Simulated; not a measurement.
# Ge2NH (singlet): PBE, r2SCAN, PBE0, B3LYP, BHLYP, wB97M-V, B2PLYP, RKS PBE0 over vertical spin and charge gaps and displaced geometries, cc-pVDZ

How well do these functionals follow the top wave-function level for Ge2NH (singlet) over vertical spin and charge gaps and displaced geometries?

Computed with an electronic-structure code, Gaussian basis. Level: cc-pVDZ, all electrons in the functionals, frozen cores in the correlation of double hybrids and RPA.

The runs, in order: PBE, r2SCAN, PBE0, B3LYP, BHLYP, wB97M-V, B2PLYP, RKS PBE0, at charge 0, singlet; charge 0, triplet; charge 1, doublet; displaced geometry v1; displaced geometry v2 (not every functional at every point).

17 further runs of the same task are left out: 6 that didn't finish, 11 set aside as unsound or not needed.

**1. The geometry**

The geometry is a PBE0/def2-TZVP stationary point (not a proven minimum). No spin-orbit coupling is included. The filled d shell of Ge may be among the frozen orbitals whatever the setting's name suggests; the logs give the count.

4 atoms, charge 0, spin multiplicity 1.

Atoms are counted from 1 here; the program's logs count them from 0.

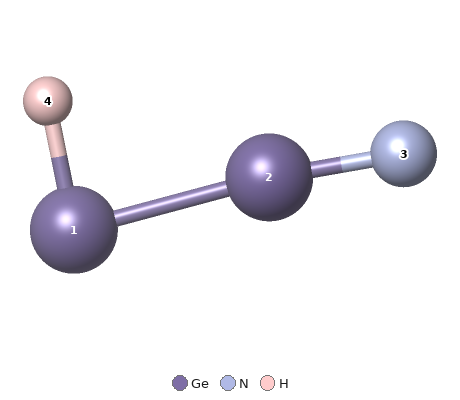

The structure; germanium purple, nitrogen light blue, hydrogen pink; atoms are numbered from 1 in the order of the file.

No dispersion term is added; wB97M-V holds VV10 nonlocal correlation. B3LYP takes the VWN-RPA correlation.

The geometry shown and the zero of energy belong to the point charge 0, singlet. The yardstick, UCCSD(T), and other wave-function levels (R restricted, U unrestricted, valence and pair active spaces) come from earlier runs.

**2. PBE, charge 0, singlet**

in.yaml reads:

```yaml
crystal:
  periodic: [false, false, false]
  atoms:
    - {symbol: Ge, position_ang: [-0.000041, -0.415523, 1.649975]}
    - {symbol: Ge, position_ang: [-0.000130, -0.334723, -0.799328]}
    - {symbol: N, position_ang: [0.000118, -0.426428, -2.449015]}
    - {symbol: H, position_ang: [0.000053, 1.176674, 1.598368]}
basis:
  gaussian: {orbitals: cc-pVDZ}
magnetization: {spin_polarized: true, initial_magnetization: 0}
hamiltonian: {xc: {name: PBE}}
output: {orbitals: {seedname: orbitals}}
```

Started as:

```console
$ dft run in.yaml --threads 1 --pin off --events-out ev --progress --plain --max-ram 2393MiB
```

Log, shortened:

```text
Functional definition: PBE
  name "PBE"
  cite "Perdew, Burke & Ernzerhof, Phys. Rev. Lett. 77, 3865 (1996) doi:10.1103/PhysRevLett.77.3865"
  parent pbe
[...]
837 factors; integrals over basis functions are off by at most 1.1e-3 eV
[...]
mean field -114519.13745252 eV, -4208.5006775210 hartree, gradient 1.2e-5 eV, S^2 0.000000; 7 other end points of the search recorded, 0 dependent functions left out
reference -114519.13748218 eV, -4208.5006786109 hartree; 36, 36 occupied and 37, 37 virtual orbitals, 837 factors
Total energy: -114519.13748218 eV, -4208.5006786109 hartree
```

Run time: 9 s. Hardware: 1 thread of Arm Neoverse V2, shared host.

From the report: ⟨S²⟩ of the determinant 0.000 (pure singlet: 0.00).

**3. PBE, charge 0, triplet**

in.yaml: that of step 2 with these lines changed.

```diff
@@ -9,3 +9,3 @@
   gaussian: {orbitals: cc-pVDZ}
-magnetization: {spin_polarized: true, initial_magnetization: 0}
+magnetization: {spin_polarized: true, initial_magnetization: 2}
 hamiltonian: {xc: {name: PBE}}
```

Same command.

Log, shortened:

```text
Functional definition: PBE
  name "PBE"
  cite "Perdew, Burke & Ernzerhof, Phys. Rev. Lett. 77, 3865 (1996) doi:10.1103/PhysRevLett.77.3865"
  parent pbe
[...]
837 factors; integrals over basis functions are off by at most 1.1e-3 eV
[...]
mean field -114518.14134006 eV, -4208.4640710629 hartree, gradient 9.9e-6 eV, S^2 2.026673; 7 other end points of the search recorded, 0 dependent functions left out
reference -114518.14137056 eV, -4208.4640721841 hartree; 37, 35 occupied and 36, 38 virtual orbitals, 837 factors
Total energy: -114518.14137056 eV, -4208.4640721841 hartree
```

It took 8.5 s on 1 thread of Arm Neoverse V2, shared host.

From the report: ⟨S²⟩ of the determinant 2.027 (pure triplet: 2.00).

From charge 0, singlet: +23.0 kcal/mol.

**4. PBE, displaced geometry v1**

in.yaml reads:

```yaml
crystal:
  periodic: [false, false, false]
  atoms:
    - {symbol: Ge, position_ang: [0.002296, -0.417368, 1.672196]}
    - {symbol: Ge, position_ang: [0.001374, -0.352710, -0.788260]}
    - {symbol: N, position_ang: [0.049586, -0.385105, -2.480560]}
    - {symbol: H, position_ang: [-0.053256, 1.155183, 1.596625]}
basis:
  gaussian: {orbitals: cc-pVDZ}
magnetization: {spin_polarized: true, initial_magnetization: 0}
hamiltonian: {xc: {name: PBE}}
output: {orbitals: {seedname: orbitals}}
```

Same command.

Log, shortened:

```text
Functional definition: PBE
  name "PBE"
  cite "Perdew, Burke & Ernzerhof, Phys. Rev. Lett. 77, 3865 (1996) doi:10.1103/PhysRevLett.77.3865"
  parent pbe
[...]
836 factors; integrals over basis functions are off by at most 1.1e-3 eV
[...]
mean field -114519.15542581 eV, -4208.5013380270 hartree, gradient 7.8e-6 eV, S^2 0.000000; 7 other end points of the search recorded, 0 dependent functions left out
reference -114519.15545550 eV, -4208.5013391180 hartree; 36, 36 occupied and 37, 37 virtual orbitals, 836 factors
Total energy: -114519.15545550 eV, -4208.5013391180 hartree
```

It took 9.5 s on 1 thread of Arm Neoverse V2, shared host.

From the report: ⟨S²⟩ of the determinant 0.000 (pure singlet: 0.00).

From charge 0, singlet: -0.4 kcal/mol.

**5. PBE, displaced geometry v2**

in.yaml reads:

```yaml
crystal:
  periodic: [false, false, false]
  atoms:
    - {symbol: Ge, position_ang: [0.064527, -0.391774, 1.640816]}
    - {symbol: Ge, position_ang: [-0.100436, -0.302600, -0.796893]}
    - {symbol: N, position_ang: [-0.023567, -0.426729, -2.454760]}
    - {symbol: H, position_ang: [0.059476, 1.121103, 1.610837]}
basis:
  gaussian: {orbitals: cc-pVDZ}
magnetization: {spin_polarized: true, initial_magnetization: 0}
hamiltonian: {xc: {name: PBE}}
output: {orbitals: {seedname: orbitals}}
```

Launched as before.

Log, shortened:

```text
Functional definition: PBE
  name "PBE"
  cite "Perdew, Burke & Ernzerhof, Phys. Rev. Lett. 77, 3865 (1996) doi:10.1103/PhysRevLett.77.3865"
  parent pbe
[...]
836 factors; integrals over basis functions are off by at most 1.2e-3 eV
[...]
mean field -114519.07308661 eV, -4208.4983121173 hartree, gradient 1.4e-5 eV, S^2 0.000000; 7 other end points of the search recorded, 0 dependent functions left out
reference -114519.07311601 eV, -4208.4983131976 hartree; 36, 36 occupied and 37, 37 virtual orbitals, 836 factors
Total energy: -114519.07311601 eV, -4208.4983131976 hartree
```

Run time: 9 s. Hardware: 1 thread of Arm Neoverse V2, shared host.

From the report: ⟨S²⟩ of the determinant 0.000 (pure singlet: 0.00).

From charge 0, singlet: +1.5 kcal/mol.

**6. r2SCAN, charge 0, singlet**

in.yaml reads:

```yaml
crystal:
  periodic: [false, false, false]
  atoms:
    - {symbol: Ge, position_ang: [-0.000041, -0.415523, 1.649975]}
    - {symbol: Ge, position_ang: [-0.000130, -0.334723, -0.799328]}
    - {symbol: N, position_ang: [0.000118, -0.426428, -2.449015]}
    - {symbol: H, position_ang: [0.000053, 1.176674, 1.598368]}
basis:
  gaussian: {orbitals: cc-pVDZ}
magnetization: {spin_polarized: true, initial_magnetization: 0}
hamiltonian: {xc: {name: r2SCAN}}
```

The command is unchanged.

Log, shortened:

```text
Functional definition: r2SCAN
  name "r2SCAN"
  cite "Furness, Kaplan, Ning, Perdew & Sun, J. Phys. Chem. Lett. 11, 8208 (2020) doi:10.1021/acs.jpclett.0c02405"
  cite "Furness, Kaplan, Ning, Perdew & Sun, J. Phys. Chem. Lett. 11, 9248 (2020) doi:10.1021/acs.jpclett.0c03077"
  parent r2scan
[...]
837 factors; integrals over basis functions are off by at most 1.1e-3 eV
[...]
mean field -114536.10892130 eV, -4209.1243674947 hartree, gradient 1.5e-5 eV, S^2 0.230174; 11 other end points of the search recorded, 0 dependent functions left out
reference -114536.10893127 eV, -4209.1243678613 hartree; 36, 36 occupied and 37, 37 virtual orbitals, 837 factors
Total energy: -114536.10893127 eV, -4209.1243678613 hartree
```

Wall time 37 s (1 thread of Arm Neoverse V2, shared host).

From the report: ⟨S²⟩ of the determinant 0.230 (pure singlet: 0.00).

**7. r2SCAN, charge 0, triplet**

in.yaml: that of step 6 with these lines changed.

```diff
@@ -9,3 +9,3 @@
   gaussian: {orbitals: cc-pVDZ}
-magnetization: {spin_polarized: true, initial_magnetization: 0}
+magnetization: {spin_polarized: true, initial_magnetization: 2}
 hamiltonian: {xc: {name: r2SCAN}}
```

Launched as before.

Log, shortened:

```text
Functional definition: r2SCAN
  name "r2SCAN"
  cite "Furness, Kaplan, Ning, Perdew & Sun, J. Phys. Chem. Lett. 11, 8208 (2020) doi:10.1021/acs.jpclett.0c02405"
  cite "Furness, Kaplan, Ning, Perdew & Sun, J. Phys. Chem. Lett. 11, 9248 (2020) doi:10.1021/acs.jpclett.0c03077"
  parent r2scan
[...]
837 factors; integrals over basis functions are off by at most 1.1e-3 eV
[...]
mean field -114535.34845601 eV, -4209.0964209107 hartree, gradient 4.9e-6 eV, S^2 2.061443; 7 other end points of the search recorded, 0 dependent functions left out
reference -114535.34846606 eV, -4209.0964212800 hartree; 37, 35 occupied and 36, 38 virtual orbitals, 837 factors
Total energy: -114535.34846606 eV, -4209.0964212800 hartree
```

Run time: 25 s. Hardware: 1 thread of Arm Neoverse V2, shared host.

From the report: ⟨S²⟩ of the determinant 2.061 (pure triplet: 2.00).

From charge 0, singlet: +17.5 kcal/mol.

**8. r2SCAN, displaced geometry v1**

in.yaml reads:

```yaml
crystal:
  periodic: [false, false, false]
  atoms:
    - {symbol: Ge, position_ang: [0.002296, -0.417368, 1.672196]}
    - {symbol: Ge, position_ang: [0.001374, -0.352710, -0.788260]}
    - {symbol: N, position_ang: [0.049586, -0.385105, -2.480560]}
    - {symbol: H, position_ang: [-0.053256, 1.155183, 1.596625]}
basis:
  gaussian: {orbitals: cc-pVDZ}
magnetization: {spin_polarized: true, initial_magnetization: 0}
hamiltonian: {xc: {name: r2SCAN}}
```

The command is unchanged.

Log, shortened:

```text
Functional definition: r2SCAN
  name "r2SCAN"
  cite "Furness, Kaplan, Ning, Perdew & Sun, J. Phys. Chem. Lett. 11, 8208 (2020) doi:10.1021/acs.jpclett.0c02405"
  cite "Furness, Kaplan, Ning, Perdew & Sun, J. Phys. Chem. Lett. 11, 9248 (2020) doi:10.1021/acs.jpclett.0c03077"
  parent r2scan
[...]
836 factors; integrals over basis functions are off by at most 1.1e-3 eV
[...]
mean field -114536.12357191 eV, -4209.1249058949 hartree, gradient 1.9e-5 eV, S^2 0.345796; 11 other end points of the search recorded, 0 dependent functions left out
reference -114536.12358187 eV, -4209.1249062609 hartree; 36, 36 occupied and 37, 37 virtual orbitals, 836 factors
Total energy: -114536.12358187 eV, -4209.1249062609 hartree
```

Wall time 35 s (1 thread of Arm Neoverse V2, shared host).

From the report: ⟨S²⟩ of the determinant 0.346 (pure singlet: 0.00).

From charge 0, singlet: -0.3 kcal/mol.

**9. r2SCAN, displaced geometry v2**

in.yaml reads:

```yaml
crystal:
  periodic: [false, false, false]
  atoms:
    - {symbol: Ge, position_ang: [0.064527, -0.391774, 1.640816]}
    - {symbol: Ge, position_ang: [-0.100436, -0.302600, -0.796893]}
    - {symbol: N, position_ang: [-0.023567, -0.426729, -2.454760]}
    - {symbol: H, position_ang: [0.059476, 1.121103, 1.610837]}
basis:
  gaussian: {orbitals: cc-pVDZ}
magnetization: {spin_polarized: true, initial_magnetization: 0}
hamiltonian: {xc: {name: r2SCAN}}
```

Same command.

Log, shortened:

```text
Functional definition: r2SCAN
  name "r2SCAN"
  cite "Furness, Kaplan, Ning, Perdew & Sun, J. Phys. Chem. Lett. 11, 8208 (2020) doi:10.1021/acs.jpclett.0c02405"
  cite "Furness, Kaplan, Ning, Perdew & Sun, J. Phys. Chem. Lett. 11, 9248 (2020) doi:10.1021/acs.jpclett.0c03077"
  parent r2scan
[...]
836 factors; integrals over basis functions are off by at most 1.2e-3 eV
[...]
mean field -114536.06575323 eV, -4209.1227810973 hartree, gradient 1.2e-5 eV, S^2 0.266136; 11 other end points of the search recorded, 0 dependent functions left out
reference -114536.06576321 eV, -4209.1227814642 hartree; 36, 36 occupied and 37, 37 virtual orbitals, 836 factors
Total energy: -114536.06576321 eV, -4209.1227814642 hartree
```

Run time: 34 s. Hardware: 1 thread of Arm Neoverse V2, shared host.

From the report: ⟨S²⟩ of the determinant 0.266 (pure singlet: 0.00).

From charge 0, singlet: +1.0 kcal/mol.

**10. PBE0, charge 0, singlet**

in.yaml reads:

```yaml
crystal:
  periodic: [false, false, false]
  atoms:
    - {symbol: Ge, position_ang: [-0.000041, -0.415523, 1.649975]}
    - {symbol: Ge, position_ang: [-0.000130, -0.334723, -0.799328]}
    - {symbol: N, position_ang: [0.000118, -0.426428, -2.449015]}
    - {symbol: H, position_ang: [0.000053, 1.176674, 1.598368]}
basis:
  gaussian: {orbitals: cc-pVDZ}
magnetization: {spin_polarized: true, initial_magnetization: 0}
hamiltonian: {xc: {name: PBE0}}
output: {orbitals: {seedname: orbitals}}
```

The command is unchanged.

Log, shortened:

```text
Functional definition: PBE0
  name "PBE0"
  cite "Adamo & Barone, J. Chem. Phys. 110, 6158 (1999) doi:10.1063/1.478522"
  cite "Perdew, Burke & Ernzerhof, Phys. Rev. Lett. 77, 3865 (1996) doi:10.1103/PhysRevLett.77.3865"
  parent pbe
[...]
837 factors; integrals over basis functions are off by at most 1.1e-3 eV
[...]
mean field -114521.37113422 eV, -4208.5827638093 hartree, gradient 1.3e-5 eV, S^2 0.335091; 7 other end points of the search recorded, 0 dependent functions left out
reference -114521.37115693 eV, -4208.5827646437 hartree; 36, 36 occupied and 37, 37 virtual orbitals, 837 factors
Total energy: -114521.37115693 eV, -4208.5827646437 hartree
```

It took 15 s on 1 thread of Arm Neoverse V2, shared host.

From the report: ⟨S²⟩ of the determinant 0.335 (pure singlet: 0.00).

**11. PBE0, charge 0, triplet**

in.yaml: that of step 10 with these lines changed.

```diff
@@ -9,3 +9,3 @@
   gaussian: {orbitals: cc-pVDZ}
-magnetization: {spin_polarized: true, initial_magnetization: 0}
+magnetization: {spin_polarized: true, initial_magnetization: 2}
 hamiltonian: {xc: {name: PBE0}}
```

Same command.

Log, shortened:

```text
Functional definition: PBE0
  name "PBE0"
  cite "Adamo & Barone, J. Chem. Phys. 110, 6158 (1999) doi:10.1063/1.478522"
  cite "Perdew, Burke & Ernzerhof, Phys. Rev. Lett. 77, 3865 (1996) doi:10.1103/PhysRevLett.77.3865"
  parent pbe
[...]
837 factors; integrals over basis functions are off by at most 1.1e-3 eV
[...]
mean field -114520.60200187 eV, -4208.5544987168 hartree, gradient 8.8e-6 eV, S^2 2.053454; 6 other end points of the search recorded, 0 dependent functions left out
reference -114520.60202488 eV, -4208.5544995624 hartree; 37, 35 occupied and 36, 38 virtual orbitals, 837 factors
Total energy: -114520.60202488 eV, -4208.5544995624 hartree
```

Wall time 15 s (1 thread of Arm Neoverse V2, shared host).

From the report: ⟨S²⟩ of the determinant 2.053 (pure triplet: 2.00).

From charge 0, singlet: +17.7 kcal/mol.

(Continued in part 2 of 3.)
